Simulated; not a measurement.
## Run report: Co$_{3}$Ge$_{2}$, single-point calculation (part 1 of 2)

Co$_{3}$Ge$_{2}$ (P-6m2, 10 atoms in the cell), computed with DFT PBEsol, scalar-relativistic, plane waves, PAW, spin-polarised.

The structure derives from a Materials Project entry. It belongs to a series of runs on one base structure; here: antiferromagnetic, doubled cell, propagation vector (0, 1/2, 1/2). Figures and captions count atoms from 1; the log counts them from 0 in places.

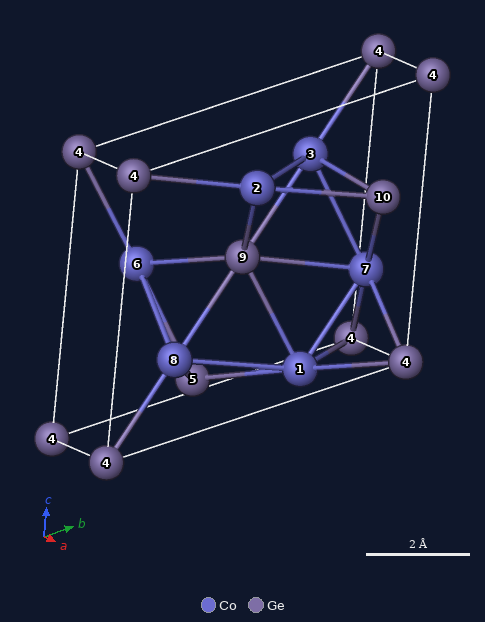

The structure as given in the input (ball-and-stick view of the reduced cell, seen slightly off an axis; atoms are numbered from 1 in the order of the input). An atom can appear more than once, as a periodic image. Near neighbours in the periodic cell (some may lie outside the picture): Co has 5 Co at 2.35 to 2.58 Å and 6 Ge at 2.54 to 2.58 Å; Co has 6 Co at 2.58 Å and 5 Ge at 2.25 to 2.42 Å; Ge has 8 Co at 2.42 to 2.54 Å; Ge has 9 Co at 2.25 to 2.58 Å.

## Input file
```yaml
crystal:
  lattice:
    - [3.9024008337, 0.0, 0.0]
    - [-1.9512004168, 3.3795782577, 4.84032033]
    - [0.0, 0.0, 9.68064066]
  atoms:
    - { symbol: Co, position: [0.6666666667, 0.3333333333, 0.9544682283], spin: 3.0 }
    - { symbol: Co, position: [0.6666666667, 0.3333333333, 0.2121984383], spin: 3.0 }
    - { symbol: Co, position: [1.0, 0.0, 0.25], spin: 3.0 }
    - { symbol: Ge, position: [1.0, 0.0, 1.0] }
    - { symbol: Ge, position: [0.3333333333, 0.6666666667, 0.9166666667] }
    - { symbol: Co, position: [0.6666666667, 0.3333333333, 0.4544682283], spin: -3.0 }
    - { symbol: Co, position: [0.6666666667, 0.3333333333, 0.7121984383], spin: -3.0 }
    - { symbol: Co, position: [1.0, 0.0, 0.75], spin: -3.0 }
    - { symbol: Ge, position: [1.0, 0.0, 0.5] }
    - { symbol: Ge, position: [0.3333333333, 0.6666666667, 0.4166666667] }
basis:
  ecutwfc: 420
kpoints:
  mp_grid: { grid: [10, 10, 10] }
hamiltonian:
  xc: pbesol
scf:
  occupations: { method: gaussian, width: 0.1 }
  lower_state_search: "off"
output:
  forces: true
  stress: true
  eigenvalues: true
  populations: true
magnetization:
  spin_polarized: true
```

Machine: 1 thread of Intel Xeon (Granite Rapids), 32 GiB of memory available, shared host.

Command:
```bash
dft run input.yaml --threads 1 --pin off --max-ram 2560MiB --backend cpu --events-out ev --progress --plain --runs-dir out
```

## Log
```
Engine: dft, x86_64-unknown-linux-gnu
Pseudopotentials: kind: paw
Pseudopotential: Co, paw, valence charge 17, recommended cutoff 420 eV (normal), Co.paw
Pseudopotential: Ge, paw, valence charge 14, recommended cutoff 420 eV (normal), Ge.paw
Functional definition: PBEsol
  exchange = pbesol_x
  correlation = pbesol_c
Crystal: 10 atoms, lattice volume = 127.673 Å³
Basis set: ecut = 420 eV, 2505 PW (Γ), exchange–correlation on 54×90×144 points (8 copies of the dense FFT grid, shifted against one another)
Bands: 106, of which v1, the nominal top of the filled ones, is band 79 counted from 1 (78 counted from 0)
Symmetry: 4 space group operations
Space group: Imm2 (ITA 44), of the structure as read, at distance tolerance 5.0e-5 Å
Magnetic group: BNS 44.234 (UNI 332), of the structure as read, at distance tolerance 5.0e-5 Å
k-points: 171 of 1000 (time reversal used)
Non-local potential: Co, projectors of the file, l = 0: 3, l = 1: 2, l = 2: 3, l = 3: 1
Non-local potential: Ge, projectors of the file, l = 0: 2, l = 1: 2, l = 2: 3, l = 3: 1
PAW form: soft (Blöchl's): semilocal exchange-correlation on the pseudo side does not see the compensation charge
PAW frozen core: Co, regenerated for the run's functional, and the local potential with it (the file was generated under x = pbe(κ = 0.804, μ = 0.2195149727645171), c = pbe(β = 0.06672455060314922))
PAW frozen core: Ge, regenerated for the run's functional, and the local potential with it (the file was generated under x = pbe(κ = 0.804, μ = 0.2195149727645171), c = pbe(β = 0.06672455060314922))
PAW one-centre angular grid: Co, 590 points (default); XC on 64 Gauss nodes
PAW one-centre angular grid: Ge, 590 points (default); XC on 64 Gauss nodes
Initial density: superposition of atomic densities (chi_scale 0.1, normalization cell)
Starting moments: Σ|m| = 18 μB on 6 of 10 sites
Starting magnetic order: antiferromagnet; a translation exchanges its spin sublattices: spin-degenerate at every k-point
Initial wavefunctions: pseudopotential atomic-orbital guess
Functional: x = pbesol(κ = 0.804, μ = 0.12345679012345678), c = pbesol(β = 0.046)
SCF iter   1: F=—  HF=-47571.755837 eV  |F-HF|=—  |Δ(HF+E_count)|=         —  Δρ=1.46e-1 (↑1.46e-1 ↓1.46e-1)  dr2=1.32e1  dr2_m=2.30e1  M=0.000 μB ∫|m|=8.983 μB  β_m=0.30  ethr=3.10e-3  ⟨swp⟩=5.9  Hψ=61540  notcnv=0  defer=1685
preconditioner: auto → Kerker (q_TF=auto, 2.827 Å⁻¹)  [metal: Δε(μ)=0.000 eV  Ē_g=17.048 eV  σ=0.100 eV  W_gap=0.00  n_scr=46 (ndim 8)  ℏωp=34.5 eV  f_vac=0.000  D(μ)=12.57/eV (n_scr^D=164)]
spin=Collinear: Kerker preconditioning applied to the charge; magnetization (m = ρ↑ − ρ↓) channel mixes plain (no charge-response kernel on spin).
SCF iter   2: F=—  HF=-47570.759675 eV  |F-HF|=—  |Δ(HF+E_count)|=   9.96e-1  Δρ=1.36e-1 (↑1.36e-1 ↓1.36e-1)  dr2=6.84e0  dr2_m=1.98e1  M=0.000 μB ∫|m|=9.649 μB  β_m=0.30  ethr=3.10e-3  ⟨swp⟩=2.0  Hψ=24696  notcnv=0  defer=3094
Mixer restart at iter 2: flushing history
spin-set hold released at iteration 2 (the charge has settled, or the pull on large starting moments outlasts its swing): the magnetisation degrees of freedom join the quasi-Newton model from the next iteration; the mixer history was flushed
SCF iter   3: F=—  HF=-47572.134353 eV  |F-HF|=—  |Δ(HF+E_count)|=    1.37e0  Δρ=1.22e-1 (↑1.22e-1 ↓1.22e-1)  dr2=1.58e1  dr2_m=1.39e1  M=0.000 μB ∫|m|=9.057 μB  β_m=0.50  ethr=3.10e-3  ⟨swp⟩=2.1  Hψ=21811  notcnv=0  defer=3097
SCF iter   4: F=—  HF=-47576.585473 eV  |F-HF|=—  |Δ(HF+E_count)|=    4.45e0  Δρ=1.91e-1 (↑1.91e-1 ↓1.91e-1)  dr2=1.04e2  dr2_m=1.36e1  M=0.000 μB ∫|m|=7.162 μB  β_m=0.10  ethr=3.10e-3  ⟨swp⟩=3.0  Hψ=34927  notcnv=0  defer=3088  recentre
SCF iter   5: F=—  HF=-47572.268710 eV  |F-HF|=—  |Δ(HF+E_count)|=    4.32e0  Δρ=8.06e-2 (↑8.06e-2 ↓8.06e-2)  dr2=2.07e0  dr2_m=7.31e0  M=0.000 μB ∫|m|=8.135 μB  β_m=0.29  ethr=3.10e-3  ⟨swp⟩=3.3  Hψ=23218  notcnv=0  defer=3088
SCF iter   6: F=—  HF=-47573.184797 eV  |F-HF|=—  |Δ(HF+E_count)|=   9.16e-1  Δρ=2.00e-2 (↑2.00e-2 ↓2.00e-2)  dr2=2.05e-1  dr2_m=4.01e-1  M=0.000 μB ∫|m|=4.319 μB  β_m=0.58  ethr=1.31e-3  ⟨swp⟩=2.2  Hψ=26193  notcnv=0  defer=3087
SCF iter   7: F=—  HF=-47573.247869 eV  |F-HF|=—  |Δ(HF+E_count)|=   6.31e-2  Δρ=1.26e-2 (↑1.26e-2 ↓1.26e-2)  dr2=1.69e-1  dr2_m=1.41e-1  M=0.000 μB ∫|m|=3.125 μB  β_m=0.79  ethr=1.30e-4  ⟨swp⟩=2.0  Hψ=30067  notcnv=0  defer=3081
SCF iter   8: F=—  HF=-47573.313977 eV  |F-HF|=—  |Δ(HF+E_count)|=   6.61e-2  Δρ=8.22e-3 (↑8.22e-3 ↓8.22e-3)  dr2=1.16e-1  dr2_m=4.50e-2  M=0.000 μB ∫|m|=2.093 μB  β_m=0.86  ethr=1.07e-4  ⟨swp⟩=2.0  Hψ=22040  notcnv=0  defer=3081
SCF iter   9: F=—  HF=-47573.317523 eV  |F-HF|=—  |Δ(HF+E_count)|=   3.55e-3  Δρ=5.74e-3 (↑5.74e-3 ↓5.74e-3)  dr2=3.31e-2  dr2_m=2.58e-2  M=0.000 μB ∫|m|=1.530 μB  β_m=0.92  ethr=7.32e-5  ⟨swp⟩=2.0  Hψ=23718  notcnv=0  defer=3086
SCF iter  10: F=—  HF=-47573.326718 eV  |F-HF|=—  |Δ(HF+E_count)|=   9.19e-3  Δρ=4.46e-3 (↑4.46e-3 ↓4.46e-3)  dr2=1.34e-2  dr2_m=1.85e-2  M=0.000 μB ∫|m|=1.234 μB  β_m=0.96  ethr=2.10e-5  ⟨swp⟩=2.0  Hψ=22591  notcnv=0  defer=3087
SCF iter  11: F=—  HF=-47573.336008 eV  |F-HF|=—  |Δ(HF+E_count)|=   9.29e-3  Δρ=4.16e-3 (↑4.16e-3 ↓4.16e-3)  dr2=2.97e-2  dr2_m=9.99e-3  M=0.000 μB ∫|m|=0.858 μB  β_m=0.88  ethr=8.51e-6  ⟨swp⟩=2.0  Hψ=28048  notcnv=0  defer=3087
SCF iter  12: F=—  HF=-47573.335691 eV  |F-HF|=—  |Δ(HF+E_count)|=   3.17e-4  Δρ=2.64e-3 (↑2.64e-3 ↓2.64e-3)  dr2=6.03e-3  dr2_m=6.27e-3  M=0.000 μB ∫|m|=0.685 μB  β_m=0.37  ethr=8.51e-6  ⟨swp⟩=2.0  Hψ=26304  notcnv=0  defer=3087
SCF iter  13: F=—  HF=-47573.336986 eV  |F-HF|=—  |Δ(HF+E_count)|=   1.30e-3  Δρ=1.95e-3 (↑1.95e-3 ↓1.95e-3)  dr2=3.27e-3  dr2_m=3.47e-3  M=0.000 μB ∫|m|=0.489 μB  β_m=0.95  ethr=3.82e-6  ⟨swp⟩=2.0  Hψ=20440  notcnv=0  defer=3087
SCF iter  14: F=—  HF=-47573.340245 eV  |F-HF|=—  |Δ(HF+E_count)|=   3.26e-3  Δρ=1.81e-3 (↑1.81e-3 ↓1.81e-3)  dr2=6.38e-3  dr2_m=7.43e-4  M=0.000 μB ∫|m|=0.522 μB  β_m=0.82  ethr=2.07e-6  ⟨swp⟩=2.0  Hψ=28600  notcnv=0  defer=3087
SCF iter  15: F=—  HF=-47573.339220 eV  |F-HF|=—  |Δ(HF+E_count)|=   1.03e-3  Δρ=1.16e-3 (↑1.16e-3 ↓1.16e-3)  dr2=4.40e-3  dr2_m=3.97e-4  M=0.000 μB ∫|m|=0.413 μB  β_m=0.88  ethr=2.07e-6  ⟨swp⟩=2.0  Hψ=25065  notcnv=0  defer=3087
SCF iter  16: F=—  HF=-47573.339681 eV  |F-HF|=—  |Δ(HF+E_count)|=   4.61e-4  Δρ=8.84e-4 (↑8.84e-4 ↓8.84e-4)  dr2=2.21e-3  dr2_m=1.95e-4  M=0.000 μB ∫|m|=0.218 μB  β_m=0.94  ethr=2.07e-6  ⟨swp⟩=2.0  Hψ=20114  notcnv=0  defer=3087
SCF iter  17: F=—  HF=-47573.339816 eV  |F-HF|=—  |Δ(HF+E_count)|=   1.35e-4  Δρ=9.10e-4 (↑9.10e-4 ↓9.10e-4)  dr2=2.62e-3  dr2_m=5.73e-5  M=0.000 μB ∫|m|=0.100 μB  β_m=0.83  ethr=1.40e-6  ⟨swp⟩=2.0  Hψ=20011  notcnv=0  defer=3087
SCF iter  18: F=—  HF=-47573.339978 eV  |F-HF|=—  |Δ(HF+E_count)|=   1.62e-4  Δρ=1.37e-3 (↑1.37e-3 ↓1.37e-3)  dr2=7.69e-3  dr2_m=3.65e-5  M=0.000 μB ∫|m|=0.060 μB  β_m=0.62  ethr=1.40e-6  ⟨swp⟩=2.0  Hψ=20131  notcnv=0  defer=3087  recentre
SCF iter  19: F=—  HF=-47573.339740 eV  |F-HF|=—  |Δ(HF+E_count)|=   2.37e-4  Δρ=6.16e-4 (↑6.16e-4 ↓6.16e-4)  dr2=1.71e-3  dr2_m=8.14e-6  M=0.000 μB ∫|m|=0.030 μB  β_m=0.67  ethr=1.40e-6  ⟨swp⟩=2.0  Hψ=19859  notcnv=0  defer=3087
SCF iter  20: F=—  HF=-47573.339723 eV  |F-HF|=—  |Δ(HF+E_count)|=   1.77e-5  Δρ=3.20e-4 (↑3.20e-4 ↓3.20e-4)  dr2=4.23e-4  dr2_m=1.50e-6  M=0.000 μB ∫|m|=0.019 μB  β_m=0.59  ethr=1.08e-6  ⟨swp⟩=1.4  Hψ=15529  notcnv=0  defer=3087
SCF iter  21: F=—  HF=-47573.339705 eV  |F-HF|=—  |Δ(HF+E_count)|=   1.75e-5  Δρ=1.39e-4 (↑1.39e-4 ↓1.39e-4)  dr2=7.46e-5  dr2_m=1.19e-7  M=0.000 μB ∫|m|=0.001 μB  β_m=0.79  ethr=2.67e-7  ⟨swp⟩=1.6  Hψ=16473  notcnv=0  defer=3087
SCF iter  22: F=—  HF=-47573.339641 eV  |F-HF|=—  |Δ(HF+E_count)|=   6.44e-5  Δρ=1.10e-4 (↑1.10e-4 ↓1.10e-4)  dr2=4.72e-5  dr2_m=6.55e-8  M=0.000 μB ∫|m|=0.001 μB  β_m=0.90  ethr=4.72e-8  ⟨swp⟩=1.0  Hψ=17222  notcnv=0  defer=3100
SCF iter  23: F=—  HF=-47573.339639 eV  |F-HF|=—  |Δ(HF+E_count)|=   1.71e-6  Δρ=4.66e-5 (↑4.66e-5 ↓4.66e-5)  dr2=9.15e-6  dr2_m=3.32e-8  M=0.000 μB ∫|m|=0.002 μB  β_m=0.72  ethr=2.99e-8  ⟨swp⟩=1.8  Hψ=16570  notcnv=0  defer=3100
SCF iter  24: F=—  HF=-47573.339639 eV  |F-HF|=—  |Δ(HF+E_count)|=   3.73e-7  Δρ=3.33e-5 (↑3.33e-5 ↓3.33e-5)  dr2=4.66e-6  dr2_m=1.57e-8  M=0.000 μB ∫|m|=0.001 μB  β_m=0.76  ethr=5.79e-9  ⟨swp⟩=1.0  Hψ=15083  notcnv=0  defer=3100
SCF iter  25: F=—  HF=-47573.339639 eV  |F-HF|=—  |Δ(HF+E_count)|=   1.53e-7  Δρ=8.66e-6 (↑8.66e-6 ↓8.66e-6)  dr2=2.66e-7  dr2_m=1.80e-9  M=0.000 μB ∫|m|=0.000 μB  β_m=0.66  ethr=2.95e-9  ⟨swp⟩=1.0  Hψ=15026  notcnv=0  defer=3100
SCF iter  26: F=—  HF=-47573.339639 eV  |F-HF|=—  |Δ(HF+E_count)|=   1.71e-8  Δρ=6.33e-6 (↑6.33e-6 ↓6.33e-6)  dr2=1.68e-7  dr2_m=5.74e-10  M=0.000 μB ∫|m|=0.000 μB  β_m=0.56  ethr=1.68e-10  ⟨swp⟩=2.0  Hψ=18321  notcnv=0  defer=3100
SCF iter  27: F=-47573.339639 eV  HF=-47573.339639 eV  |F-HF|=2.32e-8  |Δ(HF+E_count)|=   4.30e-9  Δρ=2.50e-6 (↑2.50e-6 ↓2.50e-6)  dr2=2.62e-8  dr2_m=5.91e-11  M=0.000 μB ∫|m|=0.000 μB  ethr=6.33e-11  ⟨swp⟩=13.3  Hψ=83180  notcnv=0
WARN: the starting moments were not kept: the SCF closed with an absolute magnetisation of 5.1e-5 μB, where they sum to 18 μB in size (6 sites). That is at most 0.1 of that sum. Measured as dr2_m measures the in/out step, that magnetisation stands 9.9e-10 eV from none, at or under the dr2_threshold of 1.0e-7 eV: it is no larger than a step whose dr2_m would equal this threshold. The system may hold no moment; this SCF shows only that its start led to no more than that. To try another start: raise the starting moments (crystal.atoms[].spin, magnetization.per_species, magnetization.initial_magnetization, or on a non-collinear deck that types none of these the spinor_matrix: blocks that start its atoms; where the total moment is fixed, keep their sum and leave initial_magnetization as it is; typed ones take the place of any that the run laid by itself, positive ones on a crystal's lanthanoids without a Hubbard term where scf.initial_density.shell_occupations: [] is typed) or, if the notice of its spin-set hold's release reads "site moments contracting" or "site moments show no strong build", lengthen the hold (scf.mixing.spin_hold: { on: { confirm: 4 } }). Each may lead to a state that holds a moment. A second SCF, from the converged charge density, with the starting moments and any scf.initial_density.shell_occupations laid on it anew, would have followed, and was not run: the deck does not ask for one (magnetization.retry_lost_moments is false, the default). To let it run, set magnetization.retry_lost_moments: true and run the deck again, where that key's refused combinations let it; where memory then withholds it, that run's warning says so.
SCF 1 converged in 27 iterations: F = -47573.339639 eV  dr2 = 2.62e-8
  greatest PAW one-centre occupation: 1.001 electrons in one spin orbital (limit 2), on the Co atom at site 6 (counted from 0), in its partial waves of l = 1
```

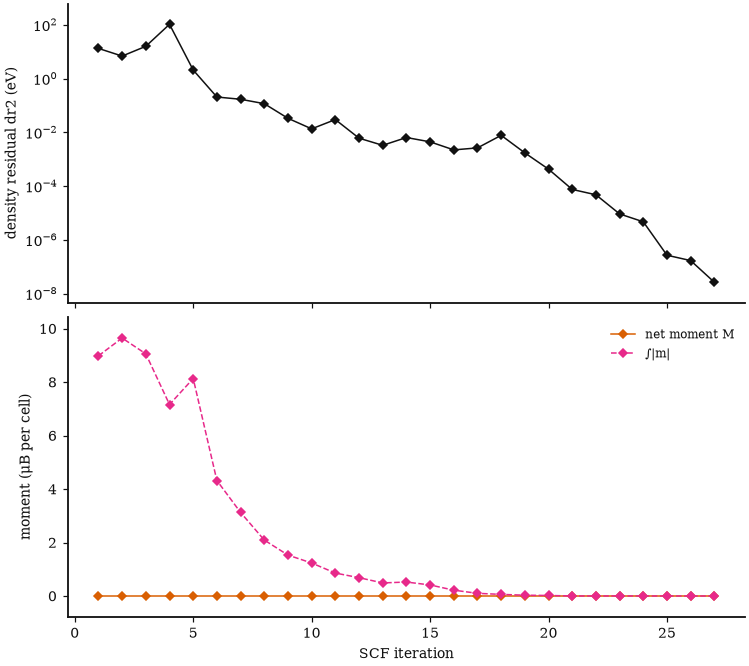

Convergence of the self-consistent field: density residual dr2 and magnetic moment against the SCF iteration. The residual falls unevenly and jumps up by a factor of two or more 4 times on the way down. The net moment stays at 0.0 μB per cell, and ∫|m| falls to zero.

Run time: the PBEsol single point behind this (10 atoms in its input) took 4.4 min of wall time on one thread of Intel Xeon 6975P-C (Granite Rapids). The machine was shared with other jobs. The program was a development build.
